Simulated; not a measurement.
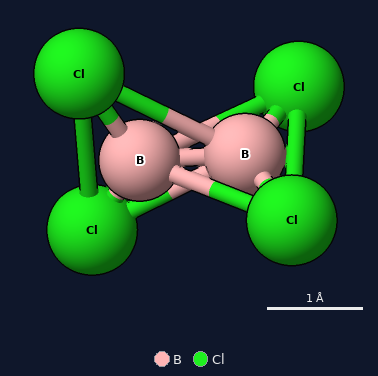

**Figure 1.** The structure (ball-and-stick view, seen at a tilt).

## B2Cl4 (charge +1): single-point calculation

System: B2Cl4 (B2(Cl)4), charge +1, multiplicity 2.
Method: UKS HSE06/def2-mTZVPP.

Some settings of this run were made unusual or wrong on purpose. The geometry was changed on purpose from one at this level: PBE0-D4/def2-SVP.

**What the program printed**
```
Functional definition: HSE06
  name "HSE06"
  cite "Heyd, Scuseria & Ernzerhof, J. Chem. Phys. 118, 8207 (2003) doi:10.1063/1.1564060"
  cite "Krukau, Vydrov, Izmaylov & Scuseria, J. Chem. Phys. 125, 224106 (2006) doi:10.1063/1.2404663"
  cite "Heyd & Scuseria, J. Chem. Phys. 120, 7274 (2004) doi:10.1063/1.1668634"
  cite "Ernzerhof & Perdew, J. Chem. Phys. 109, 3313 (1998) doi:10.1063/1.476928"
  cite "Perdew, Burke & Ernzerhof, Phys. Rev. Lett. 77, 3865 (1996) doi:10.1103/PhysRevLett.77.3865"
  parent pbe
  parameter a = 0.25
  parameter omega = 0.11/bohr
  # The whole range is PBE's own exchange, as in plane waves. The composition of these papers is wPBEh.
  exchange = pbe_x - a*pbe_x_sr(omega) + a*exact_x_sr(omega)
  correlation = pbe_c
these checks for a lower state are left out or cut short: starts
1310 factors; integrals over basis functions are off by at most 4.9e-4 eV
88 factors; integrals over basis functions are off by at most 2.1e-7 eV
mean field evaluation 1: about -51298.7781 eV, gradient 1.2e2 eV
mean field evaluation 2: about -51171.3942 eV, gradient 1.9e2 eV
mean field evaluation 4: about -51348.1710 eV, gradient 7.1e0 eV
mean field evaluation 8: about -51348.5142 eV, gradient 4.0e-1 eV
mean field evaluation 16: about -51348.5151 eV, gradient 2.1e-4 eV
mean field -51348.51511038 eV, -1887.0231250328 hartree, gradient 1.7e-5 eV, S^2 0.753782; 0 other end points of the search recorded, 0 dependent functions left out
the calculation of the forces begins
reference -51348.51514607 eV, -1887.0231263444 hartree; 39, 38 occupied and 107, 108 virtual orbitals, 1310 factors
Total energy: -51348.51514607 eV, -1887.0231263444 hartree
Atom 0 at     0.045513     0.343989    -0.432819 Å, force    21.880509   -13.154283     5.929858 eV/Å
Atom 1 at    -0.939969     0.818603    -0.758259 Å, force   -71.632993    32.750487   -23.886249 eV/Å
Atom 2 at     1.154413     0.584948    -0.884674 Å, force    52.517849     9.384000   -19.625259 eV/Å
Atom 3 at    -0.044666    -0.343969     0.433428 Å, force    10.259679   -37.252463   -97.375194 eV/Å
Atom 4 at    -0.131410    -0.036514     1.371395 Å, force   -12.175973    53.615462   149.533332 eV/Å
Atom 5 at    -0.084014    -1.594908     0.168739 Å, force    -0.849071   -45.343203   -14.576488 eV/Å
Dipole moment:    -0.053521     0.174603     0.149394 e Å
Checks for a lower state left out: starts
```

The run was set up as follows.

**Input**
```yaml
crystal:
  periodic: [false, false, false]
  atoms:
    - {symbol: B, position_ang: [0.045513, 0.343989, -0.432819]}
    - {symbol: Cl, position_ang: [-0.939969, 0.818603, -0.758259]}
    - {symbol: Cl, position_ang: [1.154413, 0.584948, -0.884674]}
    - {symbol: B, position_ang: [-0.044666, -0.343969, 0.433428]}
    - {symbol: Cl, position_ang: [-0.131410, -0.036514, 1.371395]}
    - {symbol: Cl, position_ang: [-0.084014, -1.594908, 0.168739]}
basis:
  gaussian: {orbitals: def2-mTZVPP}
total_charge: 1
magnetization: {spin_polarized: true, initial_magnetization: 1}
hamiltonian: {xc: {name: HSE06}}
scf: {omitted_lower_state_checks: [starts]}
output: {forces: true}
```

Launched with:
```bash
dft run in.yaml --threads 2 --pin off --events-out ev --progress --plain --max-ram 32768MiB --backend cpu
```

**What the run reported**

| quantity | value |
| --- | --- |
| outcome | converged |
| total energy | −51348.5151 eV |
| ⟨S²⟩ | 0.754 |
| SCF solution under orbital rotations | stable |
| largest force (length of the vector) | 159.321 eV/Å |
| hardware | 2 CPU threads, shared host |
| wall time | 10 s (CPU time 16 s) |
| peak memory | 0.65 GiB |

**What went wrong**

This input holds a deliberate fault: squeeze. The program still converged; that alone doesn't make its numbers results for the intended system.

Hardware: 2 threads of AMD EPYC 7R13. The machine was shared with other jobs. The program was a development build.
